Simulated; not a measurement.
# AlAs (F-43m): the dielectric response against the k mesh

Aim: how dense a k mesh do ε∞ and the zone-centre modes of AlAs (F-43m) need?

Program: an electronic-structure code. Level of theory: DFT LDA, scalar-relativistic, plane waves, PAW; PAW set soft_1. Results are calculated unless marked as measured.

## 1. Set-up

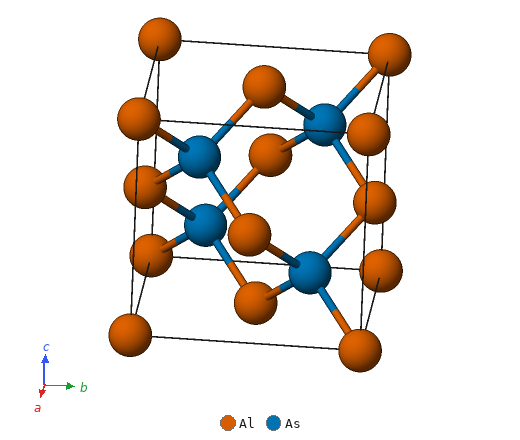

Start, viewed slightly off an axis; aluminium orange, arsenic blue. This picture shows the conventional cell, with its axes. Bonds to atoms that aren't drawn are left out. Some periodic images of atoms are drawn too.

## 2. Bringing the structure to rest

Harmonic phonons are second derivatives at a point where the forces vanish, and they are wanted at zero stress, so atoms and cell are relaxed first.

input.yaml reads:

```yaml
crystal:
  lattice:
    - [0.0, 2.8304, 2.8304]
    - [2.8304, 0.0, 2.8304]
    - [2.8304, 2.8304, 0.0]
  atoms:
    - { symbol: Al, position: [0.0, 0.0, 0.0] }
    - { symbol: As, position: [0.75, 0.75, 0.75] }
kpoints:
  mp_grid: { grid: [8, 8, 8] }
hamiltonian:
  xc: lda
  pseudopotentials: { kind: paw, paw: { folder: soft_1 }, xc_functional: pbe }
scf:
  occupations: { method: gaussian, width: 0.02 }
output:
  forces: true
  stress: true
  eigenvalues: true
  write_density: true
  write_potential: true
  elf: true
  volumetric_format: npy
relax:
  adjacent_minimum: "off"
  f_tol: 0.005
  max_steps: 80
  cell: { stress_tol: 0.05 }
```

Run with:

```bash
$ dft run input.yaml --threads 4 --pin off --max-ram 10240MiB --backend cpu --events-out ev --progress --plain --runs-dir out
```

Numbers of over 12 decimals in the logs are rounded to 6 here.

Output:

```text
Engine: dft, x86_64-unknown-linux-gnu
Pseudopotentials: kind: paw
Pseudopotential: Al, paw, valence charge 3, recommended cutoff 420 eV (normal), soft_1/Al.paw
Pseudopotential: As, paw, valence charge 15, recommended cutoff 420 eV (normal), soft_1/As.paw
Functional definition: SPW92
  exchange = slater_x
  correlation = pw_c
Crystal: 2 atoms, lattice volume = 45.350 Å³
Basis set: ecut = 420 eV, 893 PW (Γ)
Bands: 13, of which v1, the nominal top of the filled ones, is band 9 counted from 1 (8 counted from 0)
Symmetry: 24 space group operations
Space group: F-43m (ITA 216), of the structure as read, at distance tolerance 3.6e-5 Å
k-points: 29 of 512 (time reversal used)
Non-local potential: Al, projectors of the file, l = 0: 2, l = 1: 2, l = 2: 1
Non-local potential: As, projectors of the file, l = 0: 2, l = 1: 2, l = 2: 3, l = 3: 1
PAW form: soft (Blöchl's): semilocal exchange-correlation on the pseudo side does not see the compensation charge
PAW frozen core: Al, regenerated for the run's functional, and the local potential with it (the file was generated under x = pbe(κ = 0.804, μ = 0.219515), c = pbe(β = 0.066725))
PAW frozen core: As, regenerated for the run's functional, and the local potential with it (the file was generated under x = pbe(κ = 0.804, μ = 0.219515), c = pbe(β = 0.066725))
PAW one-centre angular grid: Al, 110 points (default); XC on 64 Gauss nodes
PAW one-centre angular grid: As, 590 points (default); XC on 64 Gauss nodes
Initial density: superposition of atomic densities (chi_scale 0.1, normalization cell, long waves kept (reshape's long-wave potential 0.00 eV rms))
Initial wavefunctions: pseudopotential atomic-orbital guess
Functional: x = slater, c = lda
SCF iter   1: F=—  HF=-5287.747978 eV  |F-HF|=—  |Δ(HF+E_count)|=         —  Δρ=3.72e-2  dr2=7.57e-1  ethr=3.10e-3  ⟨swp⟩=5.8  Hψ=2323  notcnv=0
preconditioner: auto → none  [insulator: Δε(μ)=1.907 eV  Ē_g=10.126 eV  σ=0.020 eV  W_gap=1.00  n_scr=14 (ndim 8)  ℏωp=15.6 eV  f_vac=0.000  D(μ)=0.00/eV (n_scr^D=0)  ε∞_Penn≈3.4]
SCF iter   2: F=—  HF=-5287.519507 eV  |F-HF|=—  |Δ(HF+E_count)|=   2.28e-1  Δρ=1.57e-2  dr2=8.33e-2  ethr=3.10e-3  ⟨swp⟩=2.1  Hψ=759  notcnv=0
SCF iter   3: F=—  HF=-5287.494717 eV  |F-HF|=—  |Δ(HF+E_count)|=   2.48e-2  Δρ=4.28e-3  dr2=8.68e-3  ethr=4.63e-4  ⟨swp⟩=2.7  Hψ=737  notcnv=0
SCF iter   4: F=—  HF=-5287.491156 eV  |F-HF|=—  |Δ(HF+E_count)|=   3.56e-3  Δρ=8.94e-4  dr2=2.05e-4  ethr=4.82e-5  ⟨swp⟩=2.1  Hψ=749  notcnv=0
SCF iter   5: F=—  HF=-5287.491112 eV  |F-HF|=—  |Δ(HF+E_count)|=   4.38e-5  Δρ=1.74e-4  dr2=5.22e-6  ethr=1.14e-6  ⟨swp⟩=2.5  Hψ=525  notcnv=0
SCF iter   6: F=—  HF=-5287.491113 eV  |F-HF|=—  |Δ(HF+E_count)|=   1.20e-6  Δρ=2.08e-5  dr2=7.00e-8  ethr=5.56e-10  ⟨swp⟩=6.5  Hψ=2224  notcnv=0
SCF iter   7: F=-5287.491113 eV  HF=-5287.491113 eV  |F-HF|=4.99e-10  |Δ(HF+E_count)|=   2.15e-8  Δρ=9.28e-7  dr2=2.87e-10  ethr=3.89e-10  ⟨swp⟩=8.3  Hψ=2590  notcnv=0
SCF 1 converged in 7 iterations: F = -5287.491113 eV  dr2 = 2.87e-10
  greatest PAW one-centre occupation: 0.999 electrons in one spin orbital (limit 2), on the As atom at site 1 (counted from 0), in its partial waves of l = 2
relax step   1: F+E_penalty+E_count = -5287.49111308 eV  Δ(F+E_penalty+E_count) = +0.000e0 eV  max|allowed force component| = 9.483e-17 eV/Å  Δτ_max = 0.0000 Å  P = -1.235 GPa  Ω = 45.350 Å³  (7 SCF iters, dr2 threshold 1.00e-7 eV, accepted)
Crystal: 2 atoms, lattice volume = 44.688 Å³
Initial density: handed on by an earlier stage of this run
Initial wavefunctions: those handed on with the density
iter 1 solved again at ethr=2.16e-6 eV; its pass at ethr=3.10e-3 eV (dr2=3.89e-4 eV) is discarded
SCF iter   1: F=—  HF=-5287.494263 eV  |F-HF|=—  |Δ(HF+E_count)|=         —  Δρ=7.22e-4  dr2=3.60e-4  ethr=2.16e-6  ⟨swp⟩=2.0  Hψ=2613  notcnv=0
preconditioner: auto → none  [insulator: Δε(μ)=1.339 eV  Ē_g=9.945 eV  σ=0.020 eV  W_gap=1.00  n_scr=14 (ndim 8)  ℏωp=15.7 eV  f_vac=0.001  D(μ)=0.00/eV (n_scr^D=0)  ε∞_Penn≈3.5]
SCF iter   2: F=—  HF=-5287.494134 eV  |F-HF|=—  |Δ(HF+E_count)|=   1.29e-4  Δρ=2.80e-4  dr2=3.77e-5  ethr=2.00e-6  ⟨swp⟩=2.2  Hψ=466  notcnv=0
SCF iter   3: F=—  HF=-5287.494120 eV  |F-HF|=—  |Δ(HF+E_count)|=   1.46e-5  Δρ=6.77e-5  dr2=3.29e-6  ethr=2.10e-7  ⟨swp⟩=2.4  Hψ=633  notcnv=0
SCF iter   4: F=-5287.494118 eV  HF=-5287.494118 eV  |F-HF|=3.56e-8  |Δ(HF+E_count)|=   1.78e-6  Δρ=2.07e-5  dr2=1.17e-7  ethr=1.11e-9  ⟨swp⟩=7.0  Hψ=2393  notcnv=0
SCF 2 converged in 4 iterations: F = -5287.494118 eV  dr2 = 1.17e-7
relax step   2: F+E_penalty+E_count = -5287.49411789 eV  Δ(F+E_penalty+E_count) = -3.005e-3 eV  max|allowed force component| = 3.571e-17 eV/Å  Δτ_max = 0.0000 Å  P = -0.166 GPa  Ω = 44.688 Å³  energy of the carried Pulay correction = +8.259e-5 eV  (4 SCF iters, dr2 threshold 2.00e-7 eV, accepted)
Crystal: 2 atoms, lattice volume = 44.587 Å³
iter 1 solved again at ethr=5.23e-8 eV; its pass at ethr=3.10e-3 eV (dr2=9.42e-6 eV) is discarded
SCF iter   1: F=—  HF=-5287.494185 eV  |F-HF|=—  |Δ(HF+E_count)|=         —  Δρ=1.16e-4  dr2=8.81e-6  ethr=5.23e-8  ⟨swp⟩=2.1  Hψ=2532  notcnv=0
preconditioner: auto → none  [insulator: Δε(μ)=1.325 eV  Ē_g=9.953 eV  σ=0.020 eV  W_gap=1.00  n_scr=14 (ndim 8)  ℏωp=15.7 eV  f_vac=0.001  D(μ)=0.00/eV (n_scr^D=0)  ε∞_Penn≈3.5]
SCF iter   2: F=—  HF=-5287.494182 eV  |F-HF|=—  |Δ(HF+E_count)|=   3.00e-6  Δρ=4.91e-5  dr2=1.06e-6  ethr=4.90e-8  ⟨swp⟩=2.4  Hψ=476  notcnv=0
SCF iter   3: F=—  HF=-5287.494182 eV  |F-HF|=—  |Δ(HF+E_count)|=   3.78e-7  Δρ=1.20e-5  dr2=1.03e-7  ethr=5.90e-9  ⟨swp⟩=2.3  Hψ=624  notcnv=0
SCF iter   4: F=-5287.494182 eV  HF=-5287.494182 eV  |F-HF|=5.57e-10  |Δ(HF+E_count)|=   5.57e-8  Δρ=3.53e-6  dr2=3.12e-9  ethr=3.82e-10  ⟨swp⟩=7.6  Hψ=2103  notcnv=0
SCF 3 converged in 4 iterations: F = -5287.494182 eV  dr2 = 3.12e-9
relax step   3: F+E_penalty+E_count = -5287.49418157 eV  Δ(F+E_penalty+E_count) = -6.368e-5 eV  max|allowed force component| = 3.885e-17 eV/Å  Δτ_max = 0.0000 Å  P = +0.005 GPa  Ω = 44.587 Å³  energy of the carried Pulay correction = +9.530e-5 eV  (4 SCF iters, dr2 threshold 6.88e-8 eV, accepted)
Initial wavefunctions: pseudopotential atomic-orbital guess (no wavefunctions were taken with the density)
iter 1 solved again at ethr=1.41e-7 eV; its pass at ethr=3.10e-3 eV (dr2=2.54e-5 eV) is discarded
SCF iter   1: F=—  HF=-5287.494093 eV  |F-HF|=—  |Δ(HF+E_count)|=         —  Δρ=1.09e-5  dr2=1.50e-8  ethr=1.41e-7  ⟨swp⟩=2.9  Hψ=3340  notcnv=0
preconditioner: auto → none  [insulator: Δε(μ)=1.324 eV  Ē_g=9.952 eV  σ=0.020 eV  W_gap=1.00  n_scr=14 (ndim 8)  ℏωp=15.7 eV  f_vac=0.001  D(μ)=0.00/eV (n_scr^D=0)  ε∞_Penn≈3.5]
SCF iter   2: F=—  HF=-5287.494093 eV  |F-HF|=—  |Δ(HF+E_count)|=   3.03e-7  Δρ=5.80e-6  dr2=5.10e-9  ethr=8.31e-11  ⟨swp⟩=2.2  Hψ=633  notcnv=0
SCF iter   3: F=—  HF=-5287.494093 eV  |F-HF|=—  |Δ(HF+E_count)|=   1.42e-9  Δρ=1.49e-6  dr2=5.77e-10  ethr=2.83e-11  ⟨swp⟩=2.0  Hψ=492  notcnv=0
SCF iter   4: F=-5287.494093 eV  HF=-5287.494093 eV  |F-HF|=1.73e-11  |Δ(HF+E_count)|=  1.04e-10  Δρ=3.95e-7  dr2=1.44e-11  ethr=1.00e-12  ⟨swp⟩=4.3  Hψ=1776  notcnv=0
SCF 4 converged in 4 iterations: F = -5287.494093 eV  dr2 = 1.44e-11
relax step   4: F+E_penalty+E_count = -5287.49409272 eV  Δ(F+E_penalty+E_count) = +8.886e-5 eV  max|allowed force component| = 1.529e-17 eV/Å  Δτ_max = 0.0000 Å  P = +0.002 GPa  Ω = 44.587 Å³  stress off target by 1.91e-3 GPa  SCF on the basis re-selected at this cell (its energy is not comparable with the rows above)  (4 SCF iters)
basis re-selected at this cell: Δ(F+E_penalty+E_count) = +8.886e-5 eV, ΔP = -0.003 GPa vs the last step (what re-selecting the basis moved, of the pressure what is left beyond the Pulay correction that the steps carried, after the strain that the cell walked since its last selection, with what the two solves' SCF thresholds leave and, on support functions, any second-order correction that the steps lacked; it is no m [...]
SCF converged after 4 iterations
Free energy (F): -5287.494093 eV
Harris-Foulkes:  -5287.494093 eV  (|F-HF|=1.73e-11)
Internal energy: -5287.494093 eV  (E = F + TS)
E sigma→0 (E₀):  -5287.494093 eV
Fermi energy:    6.707099 eV
--- Per-component energies (eV) ---
  E_band       = -274.265821
  E_kinetic    = 121.813557
  E_local      = -2373.729173  (includes V_loc(G=0)·N_el)
  E_nonlocal   = -378.880893
  E_hartree    = 1291.380279
  E_xc         = -107.992280
  E_vxc        = -103.983246  (∫ρ·V_xc dr)
  E_paw        = -2377.620210  (= ΣΔE_a)
  E_vpaw       = -122.246685  (= ΣTr[D̂ρ^β])
  E_aug_tail   = -0.000017  (compensation charges beyond the density's cutoff)
  E_ewald      = -1464.596301
  E_core_change = 2.130946  (= ΣΔE_core)
  E_smearing   = -0.000000  (= −TS)
  E_closure    = -0.000000  (closes the sum)
  Σ components = -5287.494093   (vs F -5287.494093, Δ=0.00e0)
--- Forces (eV/Å), atoms counted from 1 ---
  atom   1  Al    -0.00000000     0.00000000     0.00000000
  atom   2  As     0.00000000     0.00000000     0.00000000
  max |Σ_I F_I| component: 3.42e-17 eV/Å
--- Stress (GPa, compression-positive) ---
        0.001913       0.000000       0.000000
        0.000000       0.001913       0.000000
        0.000000       0.000000       0.001913
  P = ⅓ Tr σ = 0.0019 GPa (0.019 kbar)
--- Band table (eV; the first three rows and the last of 29) ---
  k-point 0: bands = [... 5 lower, -5.9580, 6.0452, 6.0452, 6.0452, 8.0291, 10.3419, 10.3419, 10.3419]
  k-point 1: bands = [... 5 lower, -5.8029, 4.5865, 5.8826, 5.8826, 8.7979, 10.6260, 10.6260, 10.7304]
  k-point 2: bands = [... 5 lower, -5.3724, 2.6026, 5.5623, 5.5623, 8.6131, 10.9623, 10.9623, 12.4703]
  k-point 28: bands = [... 5 lower, -3.9273, 0.9120, 2.7924, 3.1611, 10.3065, 11.7059, 11.7313, 12.0531]
--- Relaxed structure (3 steps of the walk, 3 accepted, 1 SCFs on fresh bases) ---
  F+E_penalty+E_count = -5287.49409272 eV   max|allowed force component| = 1.529e-17 eV/Å   (the final SCF, on the basis selected at the relaxed cell)
  cell:  # Å, volume = 44.5866 Å³
    - [0, 2.814437, 2.814437]
    - [2.814437, 0, 2.814437]
    - [2.814437, 2.814437, 0]
  atoms:
    - { symbol: Al, position: [0, 0, 0] }
    - { symbol: As, position: [0.75, 0.75, 0.75] }
```

It took 2.3 s on 4 threads of AMD EPYC 7B13 (Zen 3), shared host; peak memory 0.37 GiB; 7.4 s of CPU time.

The steps of the relaxation:

```csv
step,energy less that of the first step (eV),largest force component (eV/Å),pressure (GPa),volume (Å³)
1,0.0000,0.0000,-1.23,45.35
2,-0.0030,0.0000,-0.17,44.69
3,-0.0031,0.0000,0.00,44.59
4*,-0.0030,0.0000,0.00,44.59
```

Relaxation steps marked * repeat the geometry before them on a plane-wave basis chosen anew for their cell, so energy and pressure can jump there.

Forces are held to the 24 operations that the run works with; a distortion that breaks them can't arise in this run.

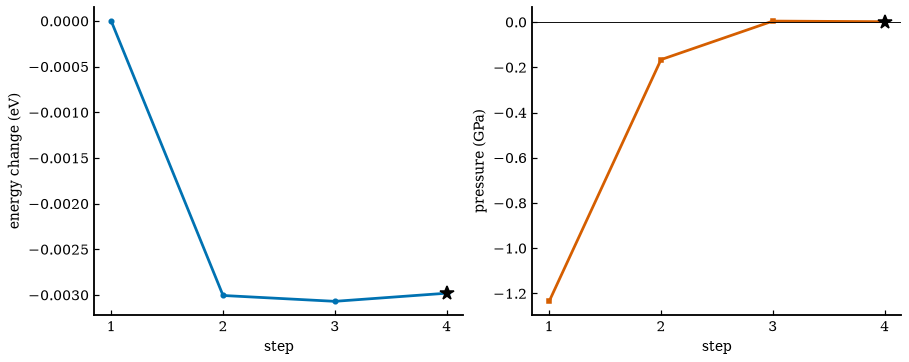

Energy and pressure along the relaxation. Stars mark steps on a basis chosen anew.

```csv
"conventional cell, symmetrised",before,after,change
a (Å),5.661,5.629,-0.6 %
b (Å),5.661,5.629,-0.6 %
c (Å),5.661,5.629,-0.6 %
volume (Å³/atom),22.67,22.29,-1.7 %
```

The relaxed structure:

```cif
data_structure
_symmetry_space_group_name_H-M 'P 1'
_symmetry_Int_Tables_number 1
_cell_length_a 3.9802
_cell_length_b 3.9802
_cell_length_c 3.9802
_cell_angle_alpha 60.000
_cell_angle_beta 60.000
_cell_angle_gamma 60.000
_cell_volume 44.59
loop_
_atom_site_label
_atom_site_type_symbol
_atom_site_fract_x
_atom_site_fract_y
_atom_site_fract_z
_atom_site_occupancy
Al1 Al 0.00000 0.00000 0.00000 1
As2 As 0.75000 0.75000 0.75000 1
```

This step gave:

```
pressure          : 0.001913 GPa
gap on the k-mesh : 1.324 eV
volume per atom   : 22.29 Å³
```

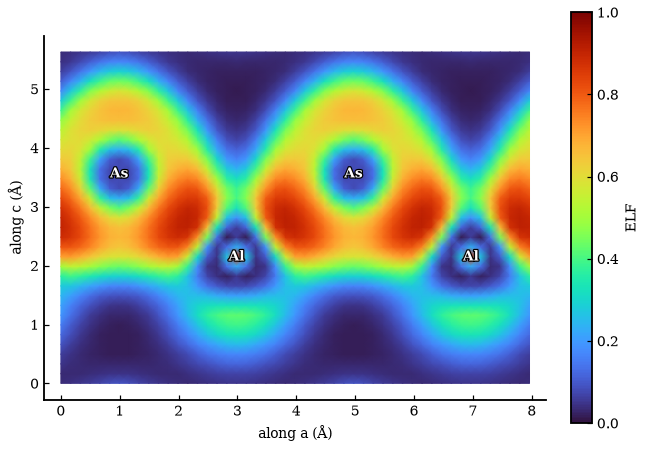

ELF in the ac plane of a cell with a along [110], b along [-110] and c along [001] of the cube at fractional y = 0.000, with atoms of Al and As within 0.2 Å of it. It is the smooth field of the valence electrons, not physical close to the nuclei. The map starts off the cell's origin, so that atoms lie inside it.

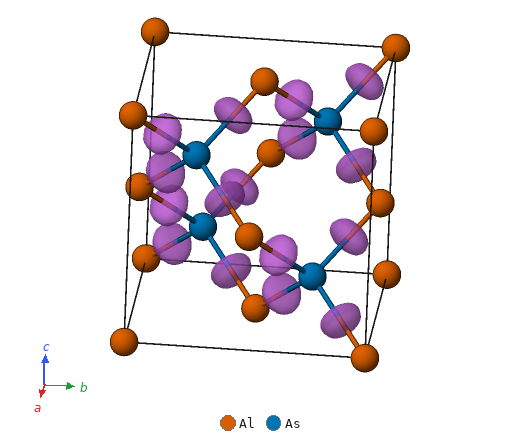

Surface of ELF = 0.83. Bonds to atoms that aren't drawn are left out.

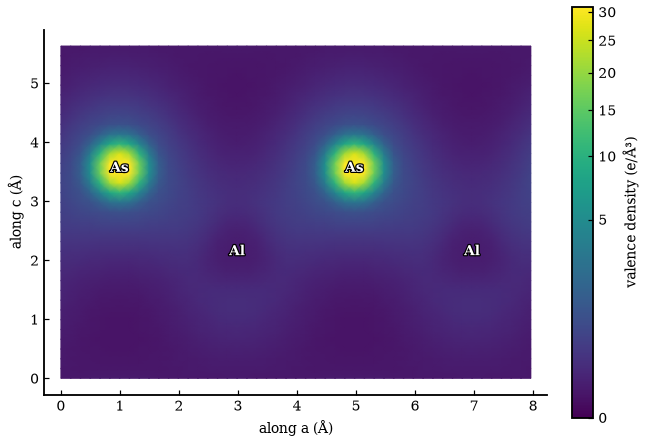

Valence density in the ac plane of a cell with a along [110], b along [-110] and c along [001] of the cube at fractional y = 0.000, with atoms of Al and As within 0.2 Å of it. It is the smooth field of the valence electrons, not physical close to the nuclei. The map starts off the cell's origin, so that atoms lie inside it. The colour scale is stretched toward low values.

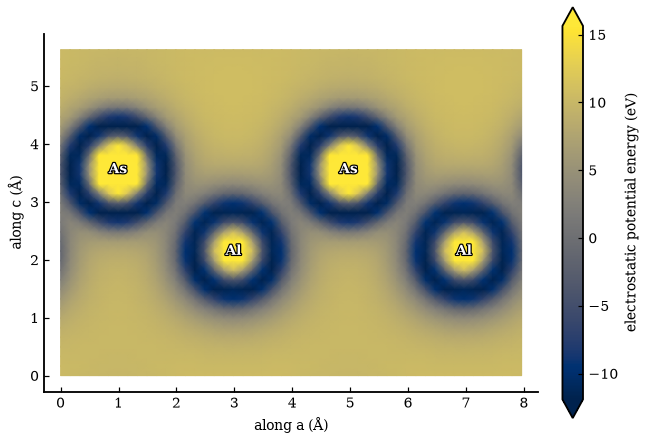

Electrostatic potential energy in the ac plane of a cell with a along [110], b along [-110] and c along [001] of the cube at fractional y = 0.000, with atoms of Al and As within 0.2 Å of it. With pseudopotentials it is smooth inside the atoms' cores, unlike the true potential. The map starts off the cell's origin, so that atoms lie inside it.

In this step the volume went from 22.67 to 22.29 Å³/atom.

## 3. Tight relaxation

Phonons need small forces and stress, so the relaxation is finished with tight tolerances on 8×8×8 k points.

input.yaml, the sections that differ from step 2:

```yaml
crystal:
  lattice:
    - [0.0, 2.8144367009, 2.8144367009]
    - [2.8144367009, 0.0, 2.8144367009]
    - [2.8144367009, 2.8144367009, 0.0]
  atoms:
    - { symbol: Al, position: [0.0, 0.0, 0.0] }
    - { symbol: As, position: [0.75, 0.75, 0.75] }
scf:
  occupations: { method: fixed }
output:
  forces: true
  stress: true
  eigenvalues: true
relax:
  adjacent_minimum: "off"
  f_tol: 0.001
  max_steps: 60
  cell: { stress_tol: 0.01 }
# kpoints, hamiltonian: as in step 2
```

Output:

```text
[...]
Crystal: 2 atoms, lattice volume = 44.587 Å³
Basis set: ecut = 420 eV, 893 PW (Γ)
Bands: 13, of which v1, the nominal top of the filled ones, is band 9 counted from 1 (8 counted from 0)
Symmetry: 24 space group operations
[...]
k-points: 29 of 512 (time reversal used)
[...]
k-point 28: bands = [... 5 lower, -3.9273, 0.9120, 2.7924, 3.1611, 10.3065, 11.7059, 11.7313, 12.0531]
--- Relaxed structure (1 steps of the walk, 1 accepted, 1 SCFs on fresh bases) ---
[...]
cell:  # Å, volume = 44.5866 Å³
    - [0.0, 2.8144367009, 2.8144367009]
    - [2.8144367009, 0.0, 2.8144367009]
    - [2.8144367009, 2.8144367009, 0.0]
  atoms:
    - { symbol: Al, position: [0.0, 0.0, 0.0] }
    - { symbol: As, position: [0.75, 0.75, 0.75] }
[key lines of the parts left out:]
SCF converged after 5 iterations
Free energy (F): -5287.494093 eV
Fermi energy:    6.045210 eV
P = ⅓ Tr σ = 0.0019 GPa (0.019 kbar)
```

The job ended after 1.3 s (4 threads; peak memory 0.37 GiB; 3.9 s of CPU time).

Little changed from the start: no atom moved by 0.005 Å and no cell edge by 0.1 %.

Numbers from this step:

```yaml
pressure: 0.001916 GPa
```

The forces vanish by symmetry and the pressure is 0.002 GPa, within the tolerances set. The cell now holds 22.29 Å³/atom.

[end of part 1 of 2]

[Logs are printed without paths, hosts, clocks, repeated set-up lines and the standing remarks that a program may print on its own settings, such as how far it seeks lower states.]

[Hosts, paths, dates, database ids (printed as entryN), source tags and the programs' standing remarks are cut or masked in the printed files.]
